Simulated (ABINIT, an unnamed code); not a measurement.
# GaP (F-43m): third-order response, part 2 of 3

Wanted: vibrational spectra of GaP (F-43m) from linear and non-linear response.

ABINIT 10.8.3; DFT LDA, scalar-relativistic, plane waves, HGH norm-conserving pseudopotentials.

So far, gap on the k-mesh (eV): step 4 (empty bands) 1.45. The relaxed cell has a = 5.320 Å (conventional setting).

## Step 6: Zone-centre analysis

anaddb reads the merged derivatives, imposes the acoustic sum rule and charge neutrality, and adds the LO-TO term along chosen directions.

The input, anaddb.abi:

```
ddb_filepath "gamma_DDB"
output_file "anaddb.abo"
outdata_prefix "anaddb"
asr 1
chneut 1
enunit 2
eivec 1
nph1l 1
qph1l 0.0 0.0 0.0 1.0
dieflag 1
nph2l 3
qph2l 
    1.0 0.0 0.0 0.0
    0.0 0.0 1.0 0.0
    1.0 1.0 1.0 0.0
nlflag 1
ramansr 1
alphon 1
prtmbm 1
```

The input, mrgddb.in:

```
gamma_DDB
merged
3
dfpt_gammao_DS2_DDB
dfpt_gammao_DS3_DDB
gso_DDB
```

Launch:

```bash
$ mrgddb < mrgddb.in > mrgddb.log
$ OMP_NUM_THREADS=1 anaddb anaddb.abi > anaddb.log
```

anaddb.abo, the main output file:

```text
[banners, grids, parts of the stress and lines that vanish by symmetry left out]
-outvars_anaddb: echo values of input variables ----------------------

 Flags :
[...]
Dielectric Tensor and Effective Charges
[...]
Effective charge tensors after
[...]
1          1        0.000000001       -0.000000000       -0.000000000
[...]
1          2       -0.000000001        0.000000001       -0.124182173
[...]
1          3        0.000000001       -0.124182173        0.000000001
[...]
2          1       -0.000000001        0.000000000        0.000000000
[...]
2          2        0.000000001       -0.000000001        0.124182173
[...]
2          3       -0.000000001        0.124182173       -0.000000001
[...]
Phonon wavevector (reduced coordinates) :  0.00000  0.00000  0.00000
 Phonon energies in Hartree :
[...]
Phonon energies in meV     :
-  0.000000E+00  0.000000E+00  0.000000E+00  4.579588E+01  4.579588E+01
-  4.579588E+01
 Phonon frequencies in cm-1    :
-  0.000000E+00  0.000000E+00  0.000000E+00  3.693687E+02  3.693687E+02
-  3.693687E+02
 Phonon frequencies in Thz     :
-  0.000000E+00  0.000000E+00  0.000000E+00  1.107339E+01  1.107339E+01
-  1.107339E+01
 Phonon energies in Kelvin  :
-  0.000000E+00  0.000000E+00  0.000000E+00  5.314391E+02  5.314391E+02
-  5.314391E+02
[...]
-  1  0.00000000E+00  0.00000000E+00  2.33406097E-03
-     0.00000000E+00  0.00000000E+00  0.00000000E+00
-  2  0.00000000E+00  0.00000000E+00  2.33406095E-03
-     0.00000000E+00  0.00000000E+00  0.00000000E+00
[...]
-  1  0.00000000E+00 -2.33406097E-03  0.00000000E+00
-     0.00000000E+00  0.00000000E+00  0.00000000E+00
-  2  0.00000000E+00 -2.33406095E-03  0.00000000E+00
-     0.00000000E+00  0.00000000E+00  0.00000000E+00
[...]
-  1  2.33406098E-03  0.00000000E+00  0.00000000E+00
-     0.00000000E+00  0.00000000E+00  0.00000000E+00
-  2  2.33406095E-03  0.00000000E+00  0.00000000E+00
-     0.00000000E+00  0.00000000E+00  0.00000000E+00
[...]
-  1  0.00000000E+00  0.00000000E+00  1.55568312E-03
-     0.00000000E+00  0.00000000E+00  0.00000000E+00
-  2  0.00000000E+00 -1.42523527E-07 -3.50189606E-03
-     0.00000000E+00  0.00000000E+00  0.00000000E+00
[...]
-  1  1.11692491E-07 -1.55568311E-03  0.00000000E+00
-     0.00000000E+00  0.00000000E+00  0.00000000E+00
-  2 -2.51423627E-07  3.50189605E-03 -1.42518077E-07
-     0.00000000E+00  0.00000000E+00  0.00000000E+00
[...]
-  1  1.55568312E-03  1.11691118E-07  0.00000000E+00
-     0.00000000E+00  0.00000000E+00  0.00000000E+00
-  2 -3.50189605E-03 -2.51420538E-07  0.00000000E+00
-     0.00000000E+00  0.00000000E+00  0.00000000E+00
[...]
-     1          0.000000     0.000000     0.000000     0.000000
-     2         -0.000000    -0.000000    -0.000000     0.000000
-     3          0.000000     0.000000     0.000000     0.000000
-     4          0.000000     0.000000     2.669343     2.669343
-     5         -0.000000    -2.669343     0.000000     2.669343
-     6          2.669343    -0.000000    -0.000000     2.669343
[...]
-   1     Real    0.0000E+00  0.0000E+00  0.0000E+00  0.0000E+00  0.0000E+00  0.0000E+00  0.0000E+00
[...]
-   2     Real    0.0000E+00  0.0000E+00  0.0000E+00  0.0000E+00  0.0000E+00  0.0000E+00  0.0000E+00
[...]
-   3     Real    0.0000E+00  0.0000E+00  0.0000E+00  0.0000E+00  0.0000E+00  0.0000E+00  0.0000E+00
[...]
-   4     Real    0.0000E+00  0.0000E+00  1.0463E-04  0.0000E+00  0.0000E+00  0.0000E+00  1.0463E-04
[...]
-   5     Real    0.0000E+00  1.0463E-04  0.0000E+00  0.0000E+00  0.0000E+00  0.0000E+00  1.0463E-04
[...]
-   6     Real    1.0463E-04  0.0000E+00  0.0000E+00  0.0000E+00  0.0000E+00  0.0000E+00  1.0463E-04
[...]
-         0.000000000      -0.000000000       0.000000000
-        -0.000000000       0.000000000      -0.000000000
[...]
Phonon at Gamma, with non-analyticity in the
[...]
Phonon energies in Hartree :
[...]
Phonon energies in meV     :
-  0.000000E+00  0.000000E+00  0.000000E+00  4.579588E+01  4.579588E+01
-  4.982598E+01
 Phonon frequencies in cm-1    :
-  0.000000E+00  0.000000E+00  0.000000E+00  3.693687E+02  3.693687E+02
-  4.018737E+02
 Phonon frequencies in Thz     :
-  0.000000E+00  0.000000E+00  0.000000E+00  1.107339E+01  1.107339E+01
-  1.204787E+01
 Phonon energies in Kelvin  :
-  0.000000E+00  0.000000E+00  0.000000E+00  5.314391E+02  5.314391E+02
-  5.782065E+02
[...]
-  1  0.00000000E+00  0.00000000E+00  2.33406097E-03
[...]
-  2  0.00000000E+00  0.00000000E+00  2.33406095E-03
[...]
Phonon at Gamma, with non-analyticity in the
[...]
Phonon energies in Hartree :
[...]
Phonon energies in meV     :
-  0.000000E+00  0.000000E+00  0.000000E+00  4.579588E+01  4.579588E+01
-  4.982598E+01
 Phonon frequencies in cm-1    :
-  0.000000E+00  0.000000E+00  0.000000E+00  3.693687E+02  3.693687E+02
-  4.018737E+02
 Phonon frequencies in Thz     :
-  0.000000E+00  0.000000E+00  0.000000E+00  1.107339E+01  1.107339E+01
-  1.204787E+01
 Phonon energies in Kelvin  :
-  0.000000E+00  0.000000E+00  0.000000E+00  5.314391E+02  5.314391E+02
-  5.782065E+02
[...]
Phonon at Gamma, with non-analyticity in the
[...]
Phonon energies in Hartree :
[...]
Phonon energies in meV     :
-  0.000000E+00  0.000000E+00  0.000000E+00  4.579588E+01  4.579588E+01
-  4.982598E+01
 Phonon frequencies in cm-1    :
-  0.000000E+00  0.000000E+00  0.000000E+00  3.693687E+02  3.693687E+02
-  4.018737E+02
 Phonon frequencies in Thz     :
-  0.000000E+00  0.000000E+00  0.000000E+00  1.107339E+01  1.107339E+01
-  1.204787E+01
 Phonon energies in Kelvin  :
-  0.000000E+00  0.000000E+00  0.000000E+00  5.314391E+02  5.314391E+02
-  5.782065E+02
[...]
-  1  0.00000000E+00 -2.33406096E-03  2.28014416E-07
[...]
-  2  0.00000000E+00 -2.33406094E-03  2.28013303E-07
[...]
-  1  2.33406098E-03  0.00000000E+00  0.00000000E+00
[...]
-  2  2.33406095E-03  0.00000000E+00  0.00000000E+00
[...]
-  1  2.31497117E-04  9.65862184E-04 -1.19735930E-03
[...]
-  2 -5.21107949E-04 -2.17418890E-03  2.69529685E-03
[...]
-  1  1.24893651E-03 -8.24950637E-04 -4.23985869E-04
[...]
-  2 -2.81139891E-03  1.85699218E-03  9.54406735E-04
[...]
-        -0.000000000       0.000000000      -0.000000000
-        -0.000000000      -0.000000000      -0.000000000
[...]
-        -0.000000000       0.007705302      -0.006215561
-         0.007705302       0.000000000      -0.001489741
-        -0.006215561      -0.001489741      -0.000000000
[...]
-         0.000000000       0.002728453       0.005308760
-         0.002728453      -0.000000000      -0.008037214
-         0.005308760      -0.008037214      -0.000000000
[...]
Direction                     Dielectric constant
[...]
0.00000   0.00000   1.00000     11.76965982
   1.00000   1.00000   1.00000     11.76965982
-
```

Numbers from this step:

| Property | Result |
| --- | --- |
| mean static dielectric constant | 11.77 |
| highest mode moved by the LO-TO term | 401.9 cm⁻¹ |

No LO-TO term; unit eigenvectors of the mass-weighted matrix, from anaddb's displacements. The modes at Γ (shares of kinetic energy by element, %):

```tsv
mode	frequency (cm⁻¹)	symmetry	Ga %	P %
1	0.0	acoustic	69	31
2	0.0	acoustic	69	31
3	0.0	acoustic	69	31
4	369.4	T2	31	69
5	369.4	T2	31	69
6	369.4	T2	31	69
```

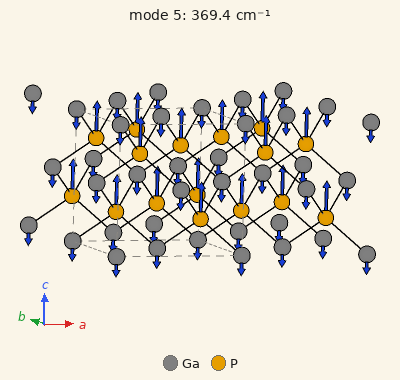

Displacement patterns of mode 5 at Γ; arrows are exaggerated. Bonds to atoms that aren't drawn are left out. 2×2×1 conventional cells are drawn. Some periodic images of atoms are drawn too.

Trace of the oscillator strength, degenerate modes summed. Infrared lines, with heights relative to the strongest:

```tsv
position (cm⁻¹)	lines merged	IR intensity, relative
369	3	100
```

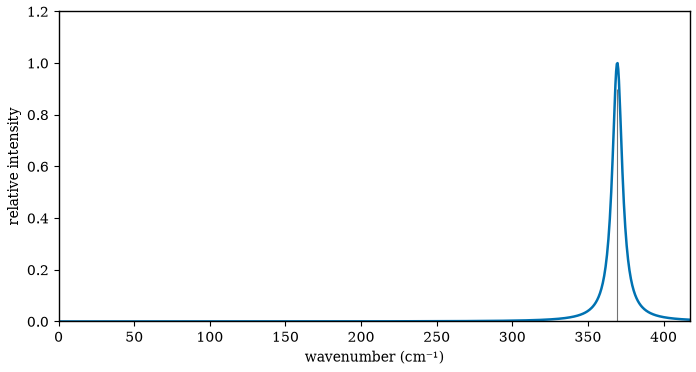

The infrared spectrum, broadened with Lorentzians of width 8 cm⁻¹; bars mark the lines.

From anaddb's Raman susceptibilities, degenerate modes summed; transverse modes, the longitudinal lines of polar modes are not listed. Lines of the Raman spectrum (strongest = 100):

```tsv
position (cm⁻¹)	lines merged	Raman activity (Å⁴/amu), powder, relative
369	3	100
```

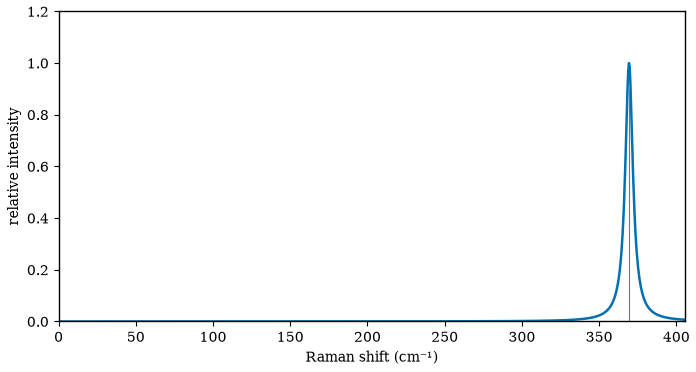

The Raman spectrum, broadened with Lorentzians of width 6 cm⁻¹; bars mark the lines.

Static dielectric tensor (ions relaxed, fixed cell):

```
11.77  0.00  0.00
 0.00 11.77  0.00
 0.00  0.00 11.77
```

Non-linear optical d (pm/V). Tensor:

```tsv
field along	xx	yy	zz	yz	xz	xy
x	0	0	0	33.2	0	0
y	0	0	0	0	33.2	0
z	0	0	0	0	0	33.2
```

The rule moves no optical mode by more than 0.1 cm⁻¹.

## Step 7: Sum rules set otherwise (asr 0)

Without the rule the raw error of the acoustic modes shows.

Changes to anaddb.abi since step 6:

```diff
@@ -3,4 +3,4 @@
 outdata_prefix "anaddb"
-asr 1
-chneut 1
+asr 0
+chneut 0
 enunit 2
```

mrgddb.in is that of step 6.

anaddb.abo, the main output file:

```text
[banners, grids, parts of the stress and lines that vanish by symmetry left out]
-outvars_anaddb: echo values of input variables ----------------------

 Flags :
[...]
Dielectric Tensor and Effective Charges
[...]
Effective charge tensors after
[...]
1          1        0.000000001       -0.000000000       -0.000000000
[...]
1          2       -0.000000001        0.000000001       -0.124182173
[...]
1          3        0.000000001       -0.124182173        0.000000001
[...]
2          1       -0.000000001        0.000000000        0.000000000
[...]
2          2        0.000000001       -0.000000001        0.124182173
[...]
2          3       -0.000000001        0.124182173       -0.000000001
[...]
Phonon wavevector (reduced coordinates) :  0.00000  0.00000  0.00000
 Phonon energies in Hartree :
[...]
Phonon energies in meV     :
-  9.821776E-02  9.821777E-02  9.821779E-02  4.579613E+01  4.579613E+01
-  4.579613E+01
 Phonon frequencies in cm-1    :
-  7.921797E-01  7.921797E-01  7.921799E-01  3.693707E+02  3.693707E+02
-  3.693707E+02
 Phonon frequencies in Thz     :
-  2.374895E-02  2.374895E-02  2.374896E-02  1.107345E+01  1.107345E+01
-  1.107345E+01
 Phonon energies in Kelvin  :
-  1.139770E+00  1.139770E+00  1.139770E+00  5.314420E+02  5.314420E+02
-  5.314420E+02
[...]
-  1  0.00000000E+00  2.97337734E-07 -2.33407256E-03
-     0.00000000E+00  0.00000000E+00  0.00000000E+00
-  2  0.00000000E+00  2.97332926E-07 -2.33403482E-03
-     0.00000000E+00  0.00000000E+00  0.00000000E+00
[...]
-  1  0.00000000E+00  2.33407256E-03  2.97338093E-07
-     0.00000000E+00  0.00000000E+00  0.00000000E+00
-  2  0.00000000E+00  2.33403482E-03  2.97333286E-07
-     0.00000000E+00  0.00000000E+00  0.00000000E+00
[...]
-  1  2.33407258E-03  0.00000000E+00  0.00000000E+00
-     0.00000000E+00  0.00000000E+00  0.00000000E+00
-  2  2.33403484E-03  0.00000000E+00  0.00000000E+00
-     0.00000000E+00  0.00000000E+00  0.00000000E+00
[...]
-  1  0.00000000E+00  0.00000000E+00  1.55566571E-03
-     0.00000000E+00  0.00000000E+00  0.00000000E+00
-  2  0.00000000E+00  0.00000000E+00 -3.50191347E-03
-     0.00000000E+00  0.00000000E+00  0.00000000E+00
[...]
-  1  0.00000000E+00 -1.55566571E-03  0.00000000E+00
-     0.00000000E+00  0.00000000E+00  0.00000000E+00
-  2 -2.18384500E-07  3.50191346E-03  0.00000000E+00
-     0.00000000E+00  0.00000000E+00  0.00000000E+00
[...]
-  1  1.55566571E-03  0.00000000E+00  0.00000000E+00
-     0.00000000E+00  0.00000000E+00  0.00000000E+00
-  2 -3.50191346E-03 -2.18384500E-07  0.00000000E+00
-     0.00000000E+00  0.00000000E+00  0.00000000E+00
[...]
-     1         -0.000000     0.000000     0.005350     0.005350
-     2          0.000000    -0.005350     0.000000     0.005350
-     3         -0.005350     0.000000     0.000000     0.005350
-     4          0.000000     0.000000     2.671266     2.671266
-     5         -0.000000    -2.671266    -0.000000     2.671266
-     6          2.671266     0.000000    -0.000000     2.671266
[...]
-   1     Real    0.0000E+00  0.0000E+00  3.1186E-10  0.0000E+00  0.0000E+00  0.0000E+00  3.1186E-10
[...]
-   2     Real    0.0000E+00  3.1186E-10  0.0000E+00  0.0000E+00  0.0000E+00  0.0000E+00  3.1186E-10
[...]
-   3     Real    3.1186E-10  0.0000E+00  0.0000E+00  0.0000E+00  0.0000E+00  0.0000E+00  3.1186E-10
[...]
-   4     Real    0.0000E+00  0.0000E+00  1.0478E-04  0.0000E+00  0.0000E+00  0.0000E+00  1.0478E-04
[...]
-   5     Real    0.0000E+00  1.0478E-04  0.0000E+00  0.0000E+00  0.0000E+00  0.0000E+00  1.0478E-04
[...]
-   6     Real    1.0478E-04  0.0000E+00  0.0000E+00  0.0000E+00  0.0000E+00  0.0000E+00  1.0478E-04
[...]
-        -0.000000000       0.000000075      -0.000000000
-         0.000000075       0.000000000      -0.000000000
[...]
Phonon at Gamma, with non-analyticity in the
[...]
Phonon energies in Hartree :
[...]
Phonon energies in meV     :
-  9.821776E-02  9.821777E-02  1.030383E-01  4.579613E+01  4.579613E+01
-  4.983181E+01
 Phonon frequencies in cm-1    :
-  7.921797E-01  7.921797E-01  8.310602E-01  3.693707E+02  3.693707E+02
-  4.019206E+02
 Phonon frequencies in Thz     :
-  2.374895E-02  2.374895E-02  2.491456E-02  1.107345E+01  1.107345E+01
-  1.204928E+01
 Phonon energies in Kelvin  :
-  1.139770E+00  1.139770E+00  1.195710E+00  5.314420E+02  5.314420E+02
-  5.782741E+02
[...]
-  1  0.00000000E+00  2.97051073E-07 -2.33407256E-03
[...]
-  2  0.00000000E+00  2.97046270E-07 -2.33403482E-03
[...]
Phonon at Gamma, with non-analyticity in the
[...]
Phonon energies in Hartree :
[...]
Phonon energies in meV     :
-  9.821777E-02  9.821779E-02  1.030383E-01  4.579613E+01  4.579613E+01
-  4.983181E+01
 Phonon frequencies in cm-1    :
-  7.921797E-01  7.921799E-01  8.310599E-01  3.693707E+02  3.693707E+02
-  4.019206E+02
 Phonon frequencies in Thz     :
-  2.374895E-02  2.374896E-02  2.491455E-02  1.107345E+01  1.107345E+01
-  1.204928E+01
 Phonon energies in Kelvin  :
-  1.139770E+00  1.139770E+00  1.195710E+00  5.314420E+02  5.314420E+02
-  5.782741E+02
[...]
Phonon at Gamma, with non-analyticity in the
[...]
Phonon energies in Hartree :
[...]
Phonon energies in meV     :
-  9.821776E-02  9.821778E-02  1.030383E-01  4.579613E+01  4.579613E+01
-  4.983181E+01
 Phonon frequencies in cm-1    :
-  7.921797E-01  7.921798E-01  8.310600E-01  3.693707E+02  3.693707E+02
-  4.019206E+02
 Phonon frequencies in Thz     :
-  2.374895E-02  2.374895E-02  2.491455E-02  1.107345E+01  1.107345E+01
-  1.204928E+01
 Phonon energies in Kelvin  :
-  1.139770E+00  1.139770E+00  1.195710E+00  5.314420E+02  5.314420E+02
-  5.782741E+02
[...]
-  1  1.89174454E-03 -1.14566629E-03 -7.46087220E-04
[...]
-  2  1.89171396E-03 -1.14564776E-03 -7.46075155E-04
[...]
-  1  1.34782259E-03  1.34781695E-03  1.34781507E-03
[...]
-  2  1.34701788E-03  1.34701223E-03  1.34701035E-03
[...]
-  1  2.31393731E-04  9.65917952E-04 -1.19731168E-03
[...]
-  2 -5.20883641E-04 -2.17434957E-03  2.69523322E-03
[...]
-  1  1.24894121E-03 -8.24863455E-04 -4.24077757E-04
[...]
-  2 -2.81145493E-03  1.85682593E-03  9.54629002E-04
[...]
-         0.000002117      -0.000000000       0.000002117
-         0.000002117       0.000002117      -0.000000000
[...]
-        -0.000000000       0.007705082      -0.006215989
-         0.007705082       0.000000000      -0.001489092
-        -0.006215989      -0.001489092      -0.000000000
[...]
-         0.000000000       0.002729075       0.005308259
-         0.002729075      -0.000000000      -0.008037334
-         0.005308259      -0.008037334      -0.000000000
[...]
Direction                     Dielectric constant
[...]
0.00000   0.00000   1.00000     11.77228332
   1.00000   1.00000   1.00000     11.77228332
-
```

Zone-centre frequencies as printed; negative means imaginary. Modes:

```tsv
mode	frequency (cm⁻¹)
1	0.79
2	0.79
3	0.79
4	369.4
5	369.4
6	369.4
```

(Continued in part 3 of 3.)

[Host names and launcher messages were left out of these logs when they were recorded.]

[Logs are printed without paths, hosts, clocks, repeated set-up lines and the standing remarks that a program may print on its own settings, such as how far it seeks lower states.]

[Hosts, paths, dates, database ids (printed as entryN), source tags and the programs' standing remarks are cut or masked in the printed files.]
